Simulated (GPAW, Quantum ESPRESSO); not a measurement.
# Core-hole calculation of the Ni K edge in ZnNi (Pm-3m), part 2 of 4

Do two independent programs agree on the Ni K edge of ZnNi (Pm-3m)? The same cell and functional are run with XSpectra and with GPAW.

Quantum ESPRESSO 7.5 and GPAW 26.7.0; core-hole supercells, plane-wave PAW LDA.

So far. Step 2 (The field without a hole (Quantum ESPRESSO)): The mesh shows no gap, so the system is treated as a metal and the core electron is put at the Fermi level (neutral cell). Step 3 (Spectrum without a core hole, Ni atom 2 (Quantum …): Main maxima below 30 eV (height): 16.9 eV (2.04) and 26.0 eV (1.48). A K edge sees empty p states.

The database entry behind the starting cell is an old determination (1936), so it need not match the best structure at ambient conditions.

### 6. Supercell with XCH, Ni atom 2 (Quantum ESPRESSO)

Level of this step: plane-wave PAW DFT, LDA, scalar-relativistic, self-consistent field (Quantum ESPRESSO).

The holes are 5.8 Å apart. The excited electron is kept in the cell, where it fills the lowest empty states and screens the hole.

Input file scf.in:

```
&control
   calculation='scf', prefix='x', pseudo_dir='../pp', outdir='tmp', tprnfor=.true.
/
&system
   ibrav=0, nat=16, ntyp=3, nbnd=118
   ecutwfc=47, ecutrho=310
   occupations='smearing', smearing='mv', degauss=0.015
   nspin=2
   starting_magnetization(2)=0.20
   starting_magnetization(3)=0.20
/
&electrons
   conv_thr=1.6e-07, electron_maxstep=120
   mixing_beta=0.3, mixing_mode='local-TF'
/
ATOMIC_SPECIES
Zn 1.0 Zn.lda-dn-kjpaw.UPF
Ni0 1.0 Ni.lda-n-kjpaw-1sch.UPF
Ni 1.0 Ni.lda-n-kjpaw.UPF
CELL_PARAMETERS angstrom
  5.81660000 0.00000000 0.00000000
  0.00000000 5.81660000 0.00000000
  0.00000000 0.00000000 5.81660000
ATOMIC_POSITIONS crystal
Zn   0.25000000 0.25000000 0.25000000
Zn   0.25000000 0.25000000 0.75000000
Zn   0.25000000 0.75000000 0.25000000
Zn   0.75000000 0.25000000 0.25000000
Zn   0.25000000 0.75000000 0.75000000
Zn   0.75000000 0.25000000 0.75000000
Zn   0.75000000 0.75000000 0.25000000
Zn   0.75000000 0.75000000 0.75000000
Ni0  0.00000000 0.00000000 0.00000000
Ni   0.00000000 0.00000000 0.50000000
Ni   0.00000000 0.50000000 0.00000000
Ni   0.50000000 0.00000000 0.00000000
Ni   0.00000000 0.50000000 0.50000000
Ni   0.50000000 0.00000000 0.50000000
Ni   0.50000000 0.50000000 0.00000000
Ni   0.50000000 0.50000000 0.50000000
K_POINTS automatic
5 5 5 0 0 0
```

Started as:

```console
> OMP_NUM_THREADS=1 mpirun --oversubscribe --bind-to none -np 4 pw.x -nk 4 -in scf.in > scf.out
```

The log of the run:

```text
     [... banner and references ...]
[banner, memory and clock lines left out]
using ibrav=0 with symmetry is DISCOURAGED, use correct ibrav instead

     G-vector sticks info

     bravais-lattice index     =            0
     lattice parameter (alat)  =      10.9918  a.u.
     unit-cell volume          =    1328.0187 (a.u.)^3
     number of atoms/cell      =           16
     number of atomic types    =            3
     number of electrons       =       177.00
     number of Kohn-Sham states=          118
     kinetic-energy cutoff     =      47.0000  Ry
     charge density cutoff     =     310.0000  Ry
     scf convergence threshold =      1.6E-07
     mixing beta               =       0.3000
     number of iterations used =            8  local-TF  mixing
     Exchange-correlation= SLA  PZ   NOGX NOGC
                           (   1   1   0   0   0   0   0)

     celldm(1)=  10.991781  celldm(2)=   0.000000  celldm(3)=   0.000000
     celldm(4)=   0.000000  celldm(5)=   0.000000  celldm(6)=   0.000000

     crystal axes: (cart. coord. in units of alat)
               a(1) = (   1.000000   0.000000   0.000000 )
               a(2) = (   0.000000   1.000000   0.000000 )
               a(3) = (   0.000000   0.000000   1.000000 )

     reciprocal axes: (cart. coord. in units 2 pi/alat)
               b(1) = (  1.000000  0.000000  0.000000 )
               b(2) = (  0.000000  1.000000  0.000000 )
               b(3) = (  0.000000  0.000000  1.000000 )

     PseudoPot. #1 for Zn:     Pseudo is Projector augmented-wave + core cor, Zval = 12.0

[...]
k = 0.0000 0.0000 0.0000 (  7123 PWs)   bands (ev):

     2.3141   4.6173   4.6462   4.6462   4.7986   4.7986   4.7986   4.8413
     4.8413   4.9617   4.9617   4.9617   4.9685   4.9685   4.9685   5.0816
     5.0816   5.0816   5.2984   5.2984   5.2984   5.3218   5.3218   5.3218
[...]
15.7451  15.9067  15.9067  16.6964  17.5788  17.5788  17.5788  18.0992
    18.0992  18.0992  19.3143  19.3143  19.3143  20.1551  24.8118  24.8118
    24.9607  24.9607  24.9607  25.0954  25.0954  25.0955

     [... bands of 19 further k-points ...]

     the Fermi energy is    12.3858 ev

!    total energy              =   -3359.07444469 Ry
     total all-electron energy =    -52374.850601 Ry
     estimated scf accuracy    <       0.00000003 Ry
     smearing contrib. (-TS)   =       0.00102847 Ry
     internal energy E=F+TS    =   -3359.07547316 Ry

     The total energy is F=E-TS. E is the sum of the following terms:
     one-electron contribution =    -520.57504650 Ry
     hartree contribution      =     520.66922496 Ry
     xc contribution           =    -702.64736349 Ry
     ewald contribution        =   -1301.97878202 Ry
     one-center paw contrib.   =   -1354.54350611 Ry

     total magnetization       =     0.00 Bohr mag/cell
     absolute magnetization    =     0.00 Bohr mag/cell

     convergence has been achieved in  15 iterations

     Forces acting on atoms (cartesian axes, Ry/au):

     atom    1 type  1   force =     0.00483393    0.00483393    0.00483393
     atom    2 type  1   force =     0.00483393    0.00483393   -0.00483393
     atom    3 type  1   force =     0.00483393   -0.00483393    0.00483393
[...]
atom   15 type  3   force =     0.00000000    0.00000000    0.00000000
     atom   16 type  3   force =     0.00000000    0.00000000    0.00000000

     Total force =     0.023681     Total SCF correction =     0.000330

     XML data file, charge density, pseudopotentials, collected wavefunctions
```

Elapsed: 2.9 min, on 4 MPI ranks of Arm Neoverse V2, shared host; peak memory 0.35 GiB.

Energy with the hole: -712596.145 eV, cores included.

### 7. Spectrum with XCH, Ni atom 2 (Quantum ESPRESSO)

The Lanczos recursion gives the spectrum without computing empty bands; each polarisation needs a run of its own on the full k mesh. xe0 is set between filled and empty states, and states below it are cut, here at the Fermi level, which holds the excited electron. The file of filecore holds the core orbital, taken from the hole-free data set.

Input file xspectra.in:

```
&input_xspectra
   calculation='xanes_dipole', edge='K'
   prefix='x', outdir='tmp', xiabs=2, xe0=12.3858
   xonly_plot=.false., x_save_file='xanes.sav'
   xniter=3000, xcheck_conv=20, xerror=0.005
   xcoordcrys=.false., xepsilon(1)=1, xepsilon(2)=0, xepsilon(3)=0
/
&plot
   xnepoint=230, xemin=-10, xemax=45, terminator=.true., cut_occ_states=.true.
   xgamma=0.72
/
&pseudos
   filecore='../Ni.wfc'
/
&cut_occ
   cut_desmooth=0.1, cut_stepl=0.05, cut_stepu=0.05, cut_ierror=1e-5
/
4 4 4 0 0 0
```

Started as:

```console
> OMP_NUM_THREADS=1 mpirun --oversubscribe --bind-to none -np 4 xspectra.x -nk 4 -in xspectra.in > xspectra.out
```

The log of the run:

```text
     [... banner and references ...]
Reading input_file

     calculation: xanes_dipole

     xepsilon  [cartesian coordinates]:   1.000000   0.000000   0.000000

     xonly_plot: FALSE
        => complete calculation: Lanczos + spectrum plot

     filecore (core-wavefunction file): ../Ni.wfc

     main plot parameters:
        cut_occ_states: TRUE
        gamma_mode:  constant
        -> using xgamma [eV]:  0.72
        xemin [eV]: -10.00
        xemax [eV]:  45.00
        xnepoint:  230
        xe0 [eV]:  12.385800 (energy zero read in input file)

     WARNING: variable ef_r is obsolete

                      Reading SCF save directory: x.save

     tmp/x.save/

     Exchange-correlation= PZ
                           (   1   1   0   0   0   0   0)

     G-vector sticks info

                           Getting the Fermi energy

     From SCF save directory (spin polarized work):
        ehomo [eV]:   12.7366 (highest occupied level:max of up and down)
        elumo [eV]:   12.7607 (lowest occupied level:min of up and down)
        ef    [eV]:   12.7366

     -> ef (in eV) will be written in x_save_file

                           Energy zero of the spectrum

     -> ef will NOT be used as energy zero of the spectrum
       (because xe0 read in input file)

     G-vector sticks info

     bravais-lattice index     =            0
     lattice parameter (alat)  =      10.9918  a.u.
     unit-cell volume          =    1328.0187 (a.u.)^3
     number of atoms/cell      =           16
     number of atomic types    =            3
     number of electrons       =       177.00
     number of Kohn-Sham states=          118
     kinetic-energy cutoff     =      47.0000  Ry
     charge density cutoff     =     310.0000  Ry
     Exchange-correlation= PZ
                           (   1   1   0   0   0   0   0)

     celldm(1)=  10.991781  celldm(2)=   0.000000  celldm(3)=   0.000000
     celldm(4)=   0.000000  celldm(5)=   0.000000  celldm(6)=   0.000000

     crystal axes: (cart. coord. in units of alat)
               a(1) = (   1.000000   0.000000   0.000000 )
               a(2) = (   0.000000   1.000000   0.000000 )
               a(3) = (   0.000000   0.000000   1.000000 )

     reciprocal axes: (cart. coord. in units 2 pi/alat)
               b(1) = (  1.000000  0.000000  0.000000 )
               b(2) = (  0.000000  1.000000  0.000000 )
               b(3) = (  0.000000  0.000000  1.000000 )

     PseudoPot. #1 for Zn:     Pseudo is Projector augmented-wave + core cor, Zval = 12.0

     PseudoPot. #2 for Ni:     Pseudo is Projector augmented-wave + core cor, Zval = 11.0

     PseudoPot. #3 for Ni:     Pseudo is Projector augmented-wave + core cor, Zval = 10.0

     atomic species   valence    mass     pseudopotential
     Zn               12.00     1.00000     Zn( 1.00)
     Ni0              11.00     1.00000     Ni( 1.00)
     Ni               10.00     1.00000     Ni( 1.00)

     Starting magnetic structure
     atomic species   magnetization
     Zn              0.000
     Ni0             0.200
     Ni              0.200

     48 Sym. Ops., with inversion, found

   Cartesian axes

     site n.     atom                  positions (alat units)
         1        Zn     tau(   1) = (   0.2500000   0.2500000   0.2500000  )
         2        Zn     tau(   2) = (   0.2500000   0.2500000   0.7500000  )
         3        Zn     tau(   3) = (   0.2500000   0.7500000   0.2500000  )
         4        Zn     tau(   4) = (   0.7500000   0.2500000   0.2500000  )
         5        Zn     tau(   5) = (   0.2500000   0.7500000   0.7500000  )
         6        Zn     tau(   6) = (   0.7500000   0.2500000   0.7500000  )
         7        Zn     tau(   7) = (   0.7500000   0.7500000   0.2500000  )
         8        Zn     tau(   8) = (   0.7500000   0.7500000   0.7500000  )
         9        Ni0    tau(   9) = (   0.0000000   0.0000000   0.0000000  )
        10        Ni     tau(  10) = (   0.0000000   0.0000000   0.5000000  )
[...]
k(    4) = (   0.0000000   0.0000000   0.7500000), wk =   0.0156250
        k(    5) = (   0.0000000   0.2500000   0.0000000), wk =   0.0156250
[...]
k(   62) = (   0.7500000   0.7500000   0.2500000), wk =   0.0156250
        k(   63) = (   0.7500000   0.7500000   0.5000000), wk =   0.0156250
        k(   64) = (   0.7500000   0.7500000   0.7500000), wk =   0.0156250

     Dense  grid:   122321 G-vectors     FFT dimensions: (  64,  64,  64)

     Smooth grid:    57747 G-vectors     FFT dimensions: (  48,  48,  48)

     The potential is recalculated from file :
     tmp/x.save/charge-density

     Starting wfcs are  144 atomic wfcs
     Checking if some PAW data can be deallocated...

               Reading core wavefunction file for the absorbing atom

     ../Ni.wfc successfully read

                              Attributing the PAW radii
                     for the absorbing atom [units: Bohr radius]

        PAW proj 1: r_paw(l= 0)= 3.30  (1.5*r_cut)
        PAW proj 2: r_paw(l= 0)= 3.30  (1.5*r_cut)
        PAW proj 3: r_paw(l= 1)= 3.30  (1.5*r_cut)
        PAW proj 4: r_paw(l= 1)= 3.30  (1.5*r_cut)
        PAW proj 5: r_paw(l= 2)= 2.70  (1.5*r_cut)
        PAW proj 6: r_paw(l= 2)= 2.70  (1.5*r_cut)

        NB: The calculation will not necessary use all these r_paw values.
            - For a edge in the electric-dipole approximation,
              only the r_paw(l=1) values are used.
            - For a K edge in the electric-quadrupole approximation,
              only the r_paw(l=2) values are used.

            - For a L2 or L3 edge in the electric-quadrupole approximation,

              all projectors (s, p and d) are used.

                          Starting XANES calculation
                     in the electric dipole approximation

     Method of calculation based on the Lanczos recursion algorithm
        - STEP 1: Construction of a kpoint-dependent Lanczos basis,
          in which the Hamiltonian is tridiagonal (each 'iter'
          corresponds to the calculation of one more Lanczos vector)
        - STEP 2: Calculation of the cross-section as a continued fraction
          averaged over the k-points.

     ... Begin STEP 1 ...

        Radial transition matrix element(s) used in the calculation of the
        initial vector of the Lanczos basis (|tilde{phi}_abs> normalized)
        | For PAW proj. (l=1) #1: radial matrix element =   0.003858601
        | For PAW proj. (l=1) #2: radial matrix element =   0.007737126

NB: the    32 k-point are not all listed below because npool=  4
        |-------------------------------------------------------------
        ! k-point #     1:  ( 0.0000,  0.0000,  0.0000),  0.0156,   1
        |-------------------------------------------------------------
 okvan= T
        |   Norm of the initial Lanczos vector: 0.56333608E-02
        |   Estimated error at iter     20:   1.02467162
        |   Estimated error at iter     40:   0.47665196
        |   Estimated error at iter     60:   0.39160013
        |   Estimated error at iter     80:   0.25232015
        |   Estimated error at iter    100:   0.01874113
        !   => CONVERGED at iter    120 with error=  0.00075754
        |-------------------------------------------------------------
        ! k-point #     2:  ( 0.0000,  0.0000,  0.2500),  0.0156,   1
        |-------------------------------------------------------------
 okvan= T
        |   Norm of the initial Lanczos vector: 0.56334151E-02
[...]
!   => CONVERGED at iter    280 with error=  0.00119280
        |-------------------------------------------------------------
     [... 29 further k-points ...]
        ! k-point #    32:  ( 0.2500,  0.7500,  0.7500),  0.0156,   1
        |-------------------------------------------------------------
 okvan= T
        |   Norm of the initial Lanczos vector: 0.56334873E-02
[...]
|   Estimated error at iter    200:   0.01032863
        |   Estimated error at iter    220:   0.01562459
        |   Estimated error at iter    240:   0.01508814
        !   => CONVERGED at iter    260 with error=  0.00358979

     Results of STEP 1 successfully written in x_save_file
     x_save_file name:
     ->  xanes.sav
     x_save_file version:  2

     ... End STEP 1 ...

     ... Begin STEP 2 ...

     The spectrum is calculated using the following parameters:
        xe0 [eV]:   12.3858
        the occupied states are elimintate from the spectrum
        xemin [eV]: -10.00
        xemax [eV]:  45.00
        xnepoint:  230
        constant broadening parameter [eV]:    0.720
        Core level energy [eV]:  -8333.
         (from electron binding energy of neutral atoms in X-ray data booklet)

     Cross-section successfully written in xanes.dat

     ... End STEP 2 ...

                                END JOB XSpectra
```

Wall time 2 min (4 MPI ranks); peak memory 0.18 GiB.

The Ni K spectrum, Ni atom 2, excited-electron core hole (neutral cell) (energy from the energy zero of the input (xe0, at the border of filled and empty states); intensity scaled to a mean of 1 over the first 20 eV; the points at xe0, where the cut of filled states can leave a spike, are interpolated):

| E (eV) | intensity |
| --- | --- |
| -2.0 | 0.07 |
| -0.5 | 0.16 |
| 1.0 | 0.39 |
| 2.5 | 0.43 |
| 4.0 | 0.49 |
| 5.5 | 0.74 |
| 7.0 | 0.84 |
| 8.5 | 0.92 |
| 10.0 | 0.99 |
| 11.5 | 1.02 |
| 13.0 | 1.23 |
| 14.5 | 1.33 |
| 16.0 | 1.82 |
| 17.5 | 1.64 |
| 19.0 | 1.35 |
| 20.5 | 1.10 |
| 22.0 | 0.94 |
| 23.5 | 0.99 |
| 25.0 | 1.19 |
| 26.5 | 1.34 |
| 28.0 | 1.25 |
| 29.5 | 1.12 |
| 31.0 | 1.40 |

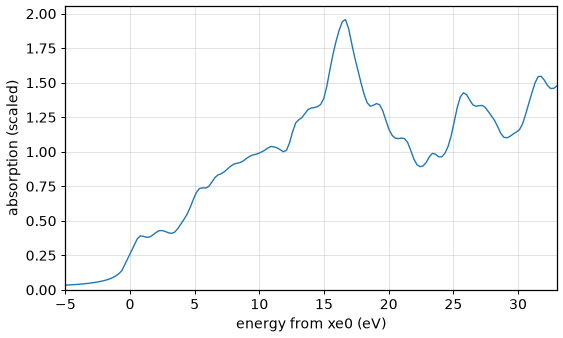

The Ni K edge, Ni atom 2, excited-electron core hole (neutral cell): main maxima at 16.7 and 25.8 eV.

Main maxima below 30 eV (height): 16.7 eV (1.96) and 25.8 eV (1.43). A K edge sees empty p states, which here mix into the lowest empty bands, so that weight starts at the zero.

The total-energy difference is 8343.80 eV. One term is added: -28.76 eV, since the hole is spin-paired here and a spin-polarised one costs that much less in the free atom (computed apart). The photon energy is then 8315.04 eV. The tabulated edge of the element is 8333 eV. The functional leaves an error in such absolute values: in the free atom LDA prices this hole 17.6 eV below PBE (computed apart), and PBE is itself good to a few eV.

### 8. Quadrupole spectrum with XCH, Ni atom 2 (Quantum ESPRESSO)

Pre-edge features of transition metals can come from s→d transitions, which the dipole operator misses, so the quadrupole term is computed on the same field.

Changed against the first core-hole run: operator from dipole to quadrupole.

Input file xspectra.in:

```
&input_xspectra
   calculation='xanes_quadrupole', edge='K'
   prefix='x', outdir='tmp', xiabs=2, xe0=12.3858
   xonly_plot=.false., x_save_file='xanes.sav'
   xniter=3000, xcheck_conv=20, xerror=0.005
   xcoordcrys=.false., xepsilon(1)=1, xepsilon(2)=0, xepsilon(3)=0
   xkvec(1)=0, xkvec(2)=1, xkvec(3)=0
/
&plot
   xnepoint=126, xemin=-8, xemax=22, terminator=.true., cut_occ_states=.true.
   xgamma=0.72
/
&pseudos
   filecore='../Ni.wfc'
/
&cut_occ
   cut_desmooth=0.1, cut_stepl=0.05, cut_stepu=0.05, cut_ierror=1e-5
/
4 4 4 0 0 0
```

The log of the run:

```text
     [... banner and references ...]
Reading input_file

     calculation: xanes_qyadrupole

     xepsilon  [cartesian coordinates]:   1.000000   0.000000   0.000000

     xonly_plot: FALSE
        => complete calculation: Lanczos + spectrum plot

     filecore (core-wavefunction file): ../Ni.wfc

     main plot parameters:
        cut_occ_states: TRUE
        gamma_mode:  constant
        -> using xgamma [eV]:  0.72
        xemin [eV]:  -8.00
        xemax [eV]:  22.00
        xnepoint:  126
        xe0 [eV]:  12.385800 (energy zero read in input file)

[...]
Results of STEP 1 successfully written in x_save_file
     x_save_file name:
     ->  xanes.sav
     x_save_file version:  2

     ... End STEP 1 ...

     ... Begin STEP 2 ...

     The spectrum is calculated using the following parameters:
        xe0 [eV]:   12.3858
        the occupied states are elimintate from the spectrum
        xemin [eV]:  -8.00
        xemax [eV]:  22.00
        xnepoint:  126
        constant broadening parameter [eV]:    0.720
        Core level energy [eV]:  -8333.
         (from electron binding energy of neutral atoms in X-ray data booklet)

     Cross-section successfully written in xanes.dat

     ... End STEP 2 ...

                                END JOB XSpectra
```

Wall time 2.5 min (4 MPI ranks); peak memory 0.18 GiB.

Dipole and quadrupole parts on one scale (eps x, k y):

| E (eV) | dipole | quadrupole × 20 |
| --- | --- | --- |
| -3.0 | 0.05 | 0.00 |
| -2.0 | 0.07 | 0.01 |
| -1.0 | 0.11 | 0.01 |
| 0.0 | 0.26 | 0.02 |
| 1.0 | 0.39 | 0.04 |
| 2.0 | 0.42 | 0.04 |
| 3.0 | 0.41 | 0.05 |
| 4.0 | 0.49 | 0.07 |
| 5.0 | 0.68 | 0.06 |
| 6.0 | 0.74 | 0.05 |
| 7.0 | 0.84 | 0.06 |
| 8.0 | 0.91 | 0.05 |
| 9.0 | 0.95 | 0.05 |
| 10.0 | 0.99 | 0.05 |
| 11.0 | 1.04 | 0.03 |
| 12.0 | 1.01 | 0.03 |
| 13.0 | 1.23 | 0.03 |
| 14.0 | 1.32 | 0.02 |
| 15.0 | 1.39 | 0.02 |
| 16.0 | 1.82 | 0.02 |
| 17.0 | 1.85 | 0.02 |
| 18.0 | 1.45 | 0.01 |
| 19.0 | 1.35 | 0.01 |
| 20.0 | 1.17 | 0.02 |
| 21.0 | 1.10 | 0.02 |
| 22.0 | 0.94 | 0.03 |

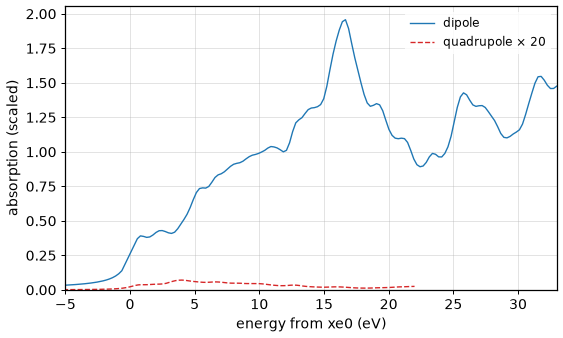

Dipole spectrum and the quadrupole part, magnified.

[end of part 2 of 4]

[Banner, clock and machine lines of the logs are left out without a mark of their own.]

[Logs are printed without paths, hosts, clocks, repeated set-up lines and the standing remarks that a program may print on its own settings, such as how far it seeks lower states.]

[Hosts, paths, dates, database ids (printed as entryN), source tags and the programs' standing remarks are cut or masked in the printed files.]

[Lists of maxima count a maximum above −3 eV only where it reaches 4 % of the highest in the window and stands out from its surroundings by 2 % of it (1.5 % where it reaches 55 %); shoulders and weaker maxima are passed over, and of the rest the first, up to two pre-edge ones and the few strongest are named.]
